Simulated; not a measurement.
## V_O in SnO2 (P4_2/mnm): charge-transition levels and formation energies

Wanted: the transition levels of a vacancy in SnO2 (P4_2/mnm), from a cell of 72 host atoms with 1 O taken out.

Main program and level: unnamed code; place-levels on PBEsol runs: charge-transition levels and formation energies with image-charge correction and potential alignment at the atomic sites; PAW set soft_1.

**What experiment says.**

For SnO2, rutile (bulk crystal), “Study on the Photocatalytic Properties of Flower-Shaped SnO2” (2022, pmc:9565917) quotes earlier work: band gap (experimental gap quoted from earlier work) 3.6 eV [literature value quoted in passing in the paper's theory part; sample, method and …].

Report form: the programs' logs are mostly left out.

### Step 1. Starting point

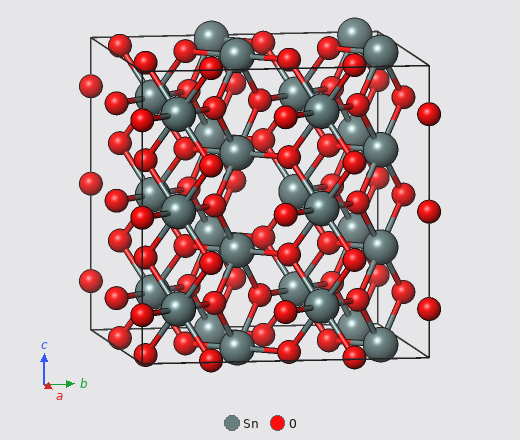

The cell as given, slightly off an axis (tin teal, oxygen red). Bonds to atoms that aren't drawn are left out. Some periodic images of atoms are drawn too.

The cell holds 71 atoms: 24 Sn and 47 O. Cell: a = 9.537 Å, b = 9.538 Å, c = 9.634 Å, α = 90.0°, β = 90.0°, γ = 90.0°. It derives from SnO2 (space group P4_2/mnm). Nearest the centre at fractional (0.403, 0.597, 0.500): Sn25 at 2.07 Å, Sn67 at 2.07 Å, Sn61 at 2.07 Å, O46 at 2.61 Å, O68 at 2.92 Å, O62 at 2.92 Å, O32 at 2.92 Å, O27 at 2.92 Å.

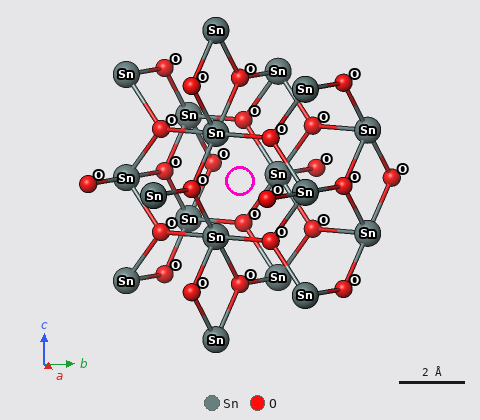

The atoms within 5 Å of the centre. A ring marks the centre wherever it is empty.

As a file:

```xyz
71
Lattice="9.5366 0.0000 0.0000 0.0000 9.5379 0.0000 0.0000 0.0000 9.6341" Properties=species:S:1:pos:R:3 pbc="T T T"
Sn    2.3841    2.3845    1.6057
Sn    0.0000    0.0000    0.0000
O     1.4603    1.4609    0.0000
O     3.8444    0.9235    1.6057
O     0.9239    3.8454    1.6057
O     3.3080    3.3080    0.0000
Sn    2.3841    2.3845    4.8171
Sn    0.0000    0.0000    3.2114
O     1.4603    1.4609    3.2114
O     3.8444    0.9235    4.8171
O     0.9239    3.8454    4.8171
O     3.3080    3.3080    3.2114
Sn    2.3841    2.3845    8.0284
Sn    0.0000    0.0000    6.4228
O     1.4603    1.4609    6.4228
O     3.8444    0.9235    8.0284
O     0.9239    3.8454    8.0284
O     3.3080    3.3080    6.4228
Sn    2.3841    7.1534    1.6057
Sn    0.0000    4.7689    0.0000
O     1.4603    6.2299    0.0000
O     3.8444    5.6925    1.6057
O     0.9239    8.6143    1.6057
O     3.3080    8.0770    0.0000
Sn    2.3841    7.1534    4.8171
Sn    0.0000    4.7689    3.2114
O     1.4603    6.2299    3.2114
O     0.9239    8.6143    4.8171
O     3.3080    8.0770    3.2114
Sn    2.3841    7.1534    8.0284
Sn    0.0000    4.7689    6.4228
O     1.4603    6.2299    6.4228
O     3.8444    5.6925    8.0284
O     0.9239    8.6143    8.0284
O     3.3080    8.0770    6.4228
Sn    7.1524    2.3845    1.6057
Sn    4.7683    0.0000    0.0000
O     6.2286    1.4609    0.0000
O     8.6127    0.9235    1.6057
O     5.6921    3.8454    1.6057
O     8.0763    3.3080    0.0000
Sn    7.1524    2.3845    4.8171
Sn    4.7683    0.0000    3.2114
O     6.2286    1.4609    3.2114
O     8.6127    0.9235    4.8171
O     5.6921    3.8454    4.8171
O     8.0763    3.3080    3.2114
Sn    7.1524    2.3845    8.0284
Sn    4.7683    0.0000    6.4228
O     6.2286    1.4609    6.4228
O     8.6127    0.9235    8.0284
O     5.6921    3.8454    8.0284
O     8.0763    3.3080    6.4228
Sn    7.1524    7.1534    1.6057
Sn    4.7683    4.7689    0.0000
O     6.2286    6.2299    0.0000
O     8.6127    5.6925    1.6057
O     5.6921    8.6143    1.6057
O     8.0763    8.0770    0.0000
Sn    7.1524    7.1534    4.8171
Sn    4.7683    4.7689    3.2114
O     6.2286    6.2299    3.2114
O     8.6127    5.6925    4.8171
O     5.6921    8.6143    4.8171
O     8.0763    8.0770    3.2114
Sn    7.1524    7.1534    8.0284
Sn    4.7683    4.7689    6.4228
O     6.2286    6.2299    6.4228
O     8.6127    5.6925    8.0284
O     5.6921    8.6143    8.0284
O     8.0763    8.0770    6.4228
```

Screening for the image-charge correction: ε∞ = (4.60, 4.60, 4.91), ε0 = (13.48, 13.48, 10.41), from a response run on this crystal (DFPT, PBEsol) at that run's own cell.

The cell's shortest repeat is 9.5 Å.

### Step 2. What was run first

A transition level is the Fermi level at which two charge states cost the same, so each charge needs its own total energy, at its own relaxed structure.

Each atom starts 0.05 Å or so off its site in a random direction: a symmetric start keeps its symmetry, and would miss off-centre moves and Jahn–Teller distortions. Forces are taken at one point at (¼, ¼, ¼). The cell holds 1 electron more than the neutral one, with a uniform background that keeps it neutral on the whole. The electron count is odd, so at least one spin is unpaired; this run locks the moment at 1 μB.

The sampling was tested on the host first: at the k-points planned (1x1x1 shifted 0.25 0.25 0.25) its energy lies 0.000 eV an atom from the dense-mesh value, under the bound of 0.02 eV set for this test; that bounds the host's error, not the defect's.

One state's input; the others differ in charge, spin, start and seed, and in occupations where the table says so.

qm1_M1.relax/input.yaml

```yaml
crystal:
  lattice:
    - [4.76829321, 0.0, 0.0]
    - [0.0, 4.76893569, 0.0]
    - [0.0, 0.0, 3.21137958]
  atoms:
    - { symbol: Sn, position: [0.5, 0.5, 0.5] }
    - { symbol: Sn, position: [0.0, 0.0, 0.0] }
    - { symbol: O, position: [0.3062512, 0.30634092, 0.0] }
    - { symbol: O, position: [0.8062512, 0.19365908, 0.5] }
    - { symbol: O, position: [0.1937488, 0.80634092, 0.5] }
    - { symbol: O, position: [0.6937488, 0.69365908, 0.0] }
  supercell: [2, 2, 3]
  defects: [{ vacancy: 27 }]
total_charge: -1
basis:
  ecutwfc: 420
  xc_grid: 2
hamiltonian:
  xc: pbesol
  pseudopotentials: { kind: paw, paw: { folder: soft_1 }, xc_functional: pbe }
kpoints:
  mp_grid: { grid: [1, 1, 1], shift: [0.25, 0.25, 0.25] }
magnetization:
  spin_polarized: true
  initial_magnetization: 1
  spin_locking: { lock_magnetization: hard }
scf:
  occupations: { method: fixed }
  max_iter: 60
output:
  forces: true
  charged_corrections: { epsilon: [4.6, 4.6, 4.91], static_epsilon: [13.48, 13.48, 10.41] }
relax:
  f_tol: 0.02
  max_steps: 80
  random_displacement: { amplitude: 0.05, seed: 6388 }
checkpoint:
  write: "../qm1_M1.relax.run"
  compress: false
  write_wavefunctions: true
  write_every: 100000
```

Command:

```bash
dft run input.yaml --threads 4 --pin off --max-ram 15073MiB --backend cpu --events-out ev --progress --plain --runs-dir out
```

The relaxed structure is kept and the sampling changed to a 2×2×2 shifted mesh.

The run of this state that the levels use, under PBEsol:

qm1_M1.point/input.yaml

```yaml
crystal:
  checkpoint: "../qm1_M1.relax.run"
  host: checkpoint
total_charge: -1
basis:
  ecutwfc: 420
  xc_grid: 2
hamiltonian:
  xc: pbesol
  pseudopotentials: { kind: paw, paw: { folder: soft_1 }, xc_functional: pbe }
kpoints:
  mp_grid: { grid: [2, 2, 2], shift: [0.5, 0.5, 0.5] }
magnetization:
  spin_polarized: true
  initial_magnetization: 1
  spin_locking: { lock_magnetization: hard }
scf:
  occupations: { method: fermi_dirac, width: 0.01 }
  max_iter: 60
output:
  forces: true
  eigenvalues: true
  charged_corrections:
    epsilon: [4.6, 4.6, 4.91]
    static_epsilon: [13.48, 13.48, 10.41]
    defect_position: [0.403126, 0.59683, 0.5]
  eigenstates: { localisation: true }
  populations: true
  efg: {}
  band_densities: [{ bands: [v1, v1] }, { bands: [c1, c1] }]
  write_density: true
  write_potential: true
  volumetric_format: npy
  elf: true
checkpoint:
  read: "../qm1_M1.relax.run"
  write: "../qm1_M1.point.run"
  compress: false
  write_wavefunctions: false
  write_every: 100000
```

Relaxations under PBEsol at one point at (¼, ¼, ¼); times on 4 threads of Arm Neoverse V2, shared host:

```tsv
charge	moment (μB)	occupations	outcome	steps	largest displacement against the far atoms (Å)	time
−1	1	fixed	converged	7	0.09	3.5 min
0	0	fixed	converged	6	0.07	95 s
+1	1	fixed	converged	4	0.14	2.3 min
+2	0	fixed	converged	5	0.23	85 s
```

Single points under PBEsol at a 2×2×2 shifted mesh; times on 4 threads of Arm Neoverse V2, shared host:

```tsv
charge	moment (μB)	occupations	outcome	time
−1	1	fermi-dirac	converged	5.1 min
0	0	fermi-dirac	converged	1.8 min
+1	1	fermi-dirac	converged	4.1 min
+2	0	fermi-dirac	converged	1.9 min
```

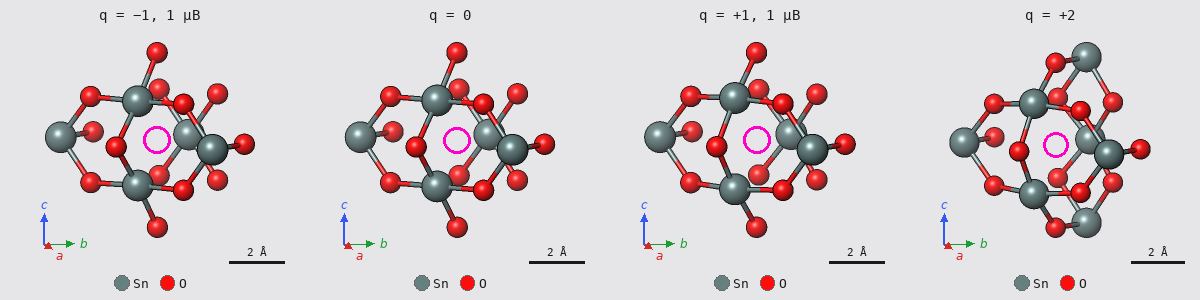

The structures near the centre after relaxation with PBEsol, by charge. A ring marks the centre wherever it is empty.

Distances (Å) from the ideal centre to the nearest atoms after relaxation with PBEsol:

```tsv
charge	moment (μB)	1.	2.	3.	4.	5.	6.
−1	1	Sn 1.98	Sn 1.99	Sn 2.05	O 2.63	O 2.88	O 2.88
0	0	Sn 2.04	Sn 2.04	Sn 2.07	O 2.62	O 2.87	O 2.88
+1	1	Sn 2.18	Sn 2.18	Sn 2.21	O 2.56	O 2.84	O 2.84
+2	0	Sn 2.29	Sn 2.29	Sn 2.29	O 2.49	O 2.81	O 2.81
```

### Step 3. Placing the levels, PBEsol

A charged cell interacts with its images and the background, and its potential has another zero than the host's. place-levels removes the first by a point-charge model, screened by the static dielectric constant since the ions have relaxed around the charge, and the second by comparing potentials at atoms far from the defect.

The host is a run of the defect-free crystal in the same cutoffs, grids and k-points, so that basis and sampling errors cancel in part in the differences. The host is run in a cell of 6 atoms on a matching mesh. Its band edges are searched through the zone by a band path, so the gap is smaller than, or equal to, that on the mesh. Chemical potentials are energies per atom of O (O2 molecule), run with the same functional and cutoff.

levels.point.yaml

```yaml
host:
  run: host.point.run
states: [qm1_M1.point.run, q0.point.run, qp1_M1.point.run, qp2.point.run]
geometry_from:
  qm1_M1.point.run: qm1_M1.relax.run
  q0.point.run: q0.relax.run
  qp1_M1.point.run: qp1_M1.relax.run
  qp2.point.run: qp2.relax.run
  host.point.run: host.relax.run
chemical_potentials:
  O:
    energy: -558.291301
    dataset: <sha256 of the dataset>
epsilon: [4.6, 4.6, 4.91]
static_epsilon: [13.48, 13.48, 10.41]
vertical:
  - { from: qm1_M1.point.run, to: qm1_M1.point_neutral.run }
  - { from: qp1_M1.point.run, to: qp1_M1.point_neutral.run }
  - { from: qp2.point.run, to: qp2.point_neutral.run }
```

Command:

```bash
dft place-levels levels.point.yaml -- --threads 4 --pin off --max-ram 15073MiB
```

The job ended after 0.38 s (4 threads of Arm Neoverse V2, shared host).

Levels between the charges placed, in eV above the valence top:

```tsv
	gap (eV)	(+2/+1)	(+1/0)	(0/−1)
PBEsol	0.92	1.07	1.15	0.95
```

Corrections by state:

```tsv
charge	moment (μB)	image terms and alignment (eV)	band filling (eV)	ε used	over the lowest of its charge, as the program ranks them, band filling apart (eV)
+2	0.0	0.394	-	principal values (10.41, 13.48, 13.48)	0.000
+1	1.0	0.074	-	principal values (10.41, 13.48, 13.48)	0.000
0	0.0	0.000	-	-	0.000
−1	1.0	0.161	-1.446	principal values (10.41, 13.48, 13.48)	0.000
```

The charged structures listed were also run neutral, and place-levels reads from each pair, by the potential or the spins, how wide the charge is by which they differ; that can be the carrier of either run.

```tsv
charge	rms radius (Å)	spread where it is widest against the cell (Å)	wide from (Å)	reading
+2	4.6	2.72	1.67	wide
+1	4.3	2.56	1.67	wide
−1	6.2	3.64	1.67	wide
```

The neutral runs of these pairs need not share the spin of the lowest neutral state, and very wide values only mean spread over the cell.

From the program's caveats on the states, each cut to its opening words:

- charge +2: it parts from the run at its places by a charge that spreads by about 2.7 Å along one vector (1.7 Å or more is wide), by its potential at epsilon [4.6, 4.6, [...]
- charge +2: its displacements don't fall off away from the defect: farther atoms stand 0.048 Å off the host's places
- charge +1 (1 μB): it parts from the run at its places by a charge that spreads by about 2.6 Å along one vector (1.7 Å or more is wide), by its potential at epsilon [4.6, 4.6, [...]
- charge +1 (1 μB): its displacements don't fall off away from the defect: farther atoms stand 0.029 Å off the host's places
- charge 0: its displacements don't fall off away from the defect: farther atoms stand 0.012 Å off the host's places
- charge −1 (1 μB): it parts from the run at its places by a charge that spreads by about 3.6 Å along one vector (1.7 Å or more is wide), by its potential at epsilon [4.6, 4.6, [...]
- charge −1 (1 μB): a band-filling correction moves a carrier to the host's band edge, which changes its energy by -1.446 eV
- charge −1 (1 μB): its displacements don't fall off away from the defect: farther atoms stand 0.017 Å off the host's places
- charge −1 (1 μB): its moments are held at its close (magnetization.spin_locking), by a field of 0.017 eV a Bohr magneton, and its energy and levels are of the state that this [...]

Chemical potentials of the elements' reference phases, run alike. Formation energy by charge state (elemental references; gap 0.92 eV):

```tsv
charge	at valence top (eV)	at conduction bottom (eV)	correction included (eV)
+2	1.77	3.62	0.39
+1	2.84	3.76	0.07
0	3.99	3.99	0.00
−1	4.94	4.02	-1.29
```

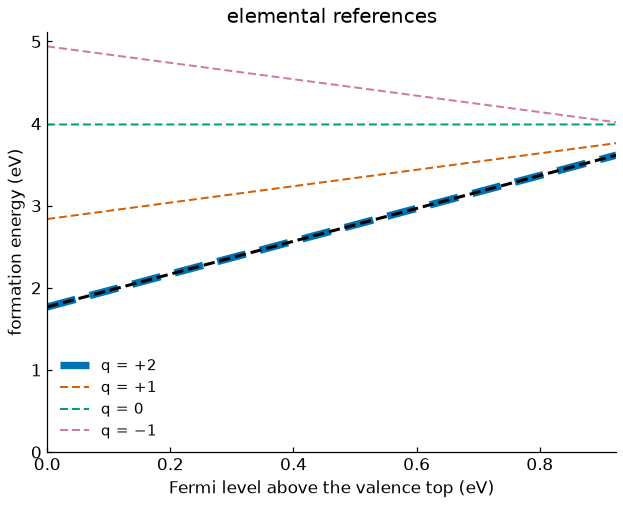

Formation energy against Fermi level; the thick line follows the lowest charge state.

Charge transition levels, in eV, zero at the valence-band top of the host:

```tsv
	conduction bottom	valence top
V_O	0.92	0.00
```

```tsv
	level	energy (eV)
V_O	(+2/−1)	1.06
```

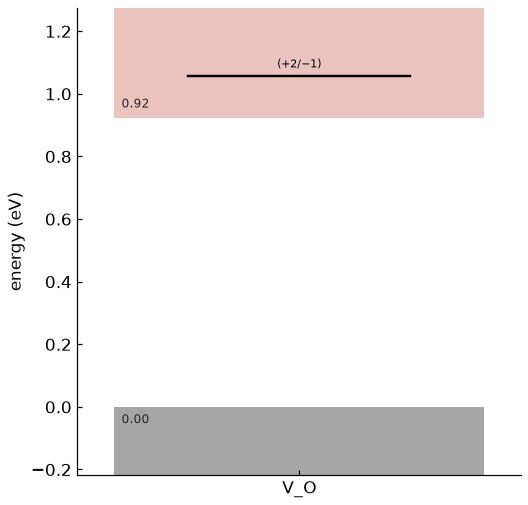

Charge transition levels. Shaded: valence and conduction bands.

### Step 4. Effect of the sampling

The relaxations' own energies give the levels at their sampling, for comparison.

levels.relax_mesh.yaml

```yaml
host:
  run: host.relax.run
states: [qm1_M1.relax.run, q0.relax.run, qp1_M1.relax.run, qp2.relax.run]
chemical_potentials:
  O:
    energy: -558.291301
    dataset: <sha256 of the dataset>
```

Command:

```bash
dft place-levels levels.relax_mesh.yaml -- --threads 4 --pin off --max-ram 15073MiB
```

It took 0.11 s on 4 threads.

Levels between neighbouring charges, in eV above the valence top:

```tsv
	gap (eV)	(+2/+1)	(+1/0)	(0/−1)
one point at (¼, ¼, ¼)	0.92	1.08	1.16	0.95
a 2×2×2 shifted mesh	0.92	1.07	1.15	0.95
```

Going from one point at (¼, ¼, ¼) to a 2×2×2 shifted mesh moves the levels that carry no band-filling term by up to 0.01 eV and formation energies against the elements by up to 0.02 eV; band-filling terms, which differ between samplings, are in these energies.

### Step 5. What a wrong or other choice does

The levels are placed again with one choice changed, to see how much they rest on it.

levels.try1.yaml is levels.point.yaml with these lines changed:

```diff
-static_epsilon: [13.48, 13.48, 10.41]
+static_epsilon: [4.6, 4.6, 4.91]
```

Command:

```bash
dft place-levels levels.try1.yaml -- --threads 4 --pin off --max-ram 15073MiB
```

Wall time 0.36 s (4 threads of Arm Neoverse V2, shared host).

The change: the electronic dielectric constant for relaxed ions.

Levels in eV above the valence top; the changed ones are not the defect's:

```tsv
	gap (eV)	(+2/+1)	(+1/0)	(0/−1)
changed	0.92	0.51	0.96	0.95
as set up	0.92	1.07	1.15	0.95
```

The largest shift is 0.56 eV, band-filling terms included.

### Step 6. Summary of results

* gap of the host: 0.92 eV (PBEsol)
* level (plus 2/plus 1): 1.07 eV above the valence top, past the conduction bottom, not a change between lowest states
* level (plus 1/0): 1.15 eV above the valence top, past the conduction bottom, not a change between lowest states
* level (0/minus 1): 0.95 eV above the valence top, past the conduction bottom, not a change between lowest states (2.40 eV above the valence top without the band-filling term)
* lowest of the charges placed, just above the valence top (0.02 eV): +2
* lowest of the charges placed, just below the conduction bottom (0.02 eV): +2
* lowest formation energy at mid-gap of the charges run, elemental references: 2.69 eV

Of the charges placed (−1, 0, +1 and +2), +2 is the lowest from 0.02 eV above the valence top to 0.02 eV below the conduction bottom, a gap of 0.92 eV. (+2/+1) lies 0.15 eV from a band edge, less than the doubt on such levels. Charges above +2 were not placed, so these runs say nothing of levels that involve them. States placed: +2 at 0 μB; +1 at 1 μB; 0 at 0 μB; −1 at 1 μB. Other spin states or structures, where not listed, weren't placed. The program finds carriers beyond a band edge of the host and adds a band-filling term at charge −1 (-1.45 eV); steps to such a charge show no bound level, and a defect level inside a band would be read the same way. Going from one point at (¼, ¼, ¼) to a 2×2×2 shifted mesh moves the levels that carry no band-filling term by up to 0.01 eV and formation energies against the elements by up to 0.02 eV; band-filling terms, which differ between samplings, are in these energies. What this leaves open: PBEsol makes the gap too small and tends to spread out bound carriers; where a gas molecule sets a chemical potential or the host's formation energy, its binding is uncorrected; spin–orbit coupling, which can matter with heavy atoms, is left out; force components of up to 0.10 eV/Å remain in a run at the final settings.

Calculation against experiment:

```
                             quantity  measured           PBEsol
band gap (least gap of the host) (eV)       3.6  0.92 (-2.68 eV)
```

Measured values from pmc:9565917 (2022).

Verdict: The band gap is off by -2.68 eV. Local and semilocal functionals usually give gaps below the measured ones. Spin-orbit coupling, left out here, can change the gap with such heavy elements. Zero-point and thermal motion shift the measured gap.

[Logs are printed without paths, hosts, clocks, repeated set-up lines and the standing remarks that a program may print on its own settings, such as how far it seeks lower states.]

[Hosts, paths, dates, database ids (printed as entryN), source tags and the programs' standing remarks are cut or masked in the printed files.]

[Where a table of states has a column of steps, it counts the stored structures, which are thinned; the runs took as many ionic steps or more.]

[A defect's name tells the site on which it was built; relaxed atoms can leave that site.]

[For some hosts the program warned that the k-mesh of the response run may be too coarse for force constants and the static dielectric constant; such warnings are not shown here.]
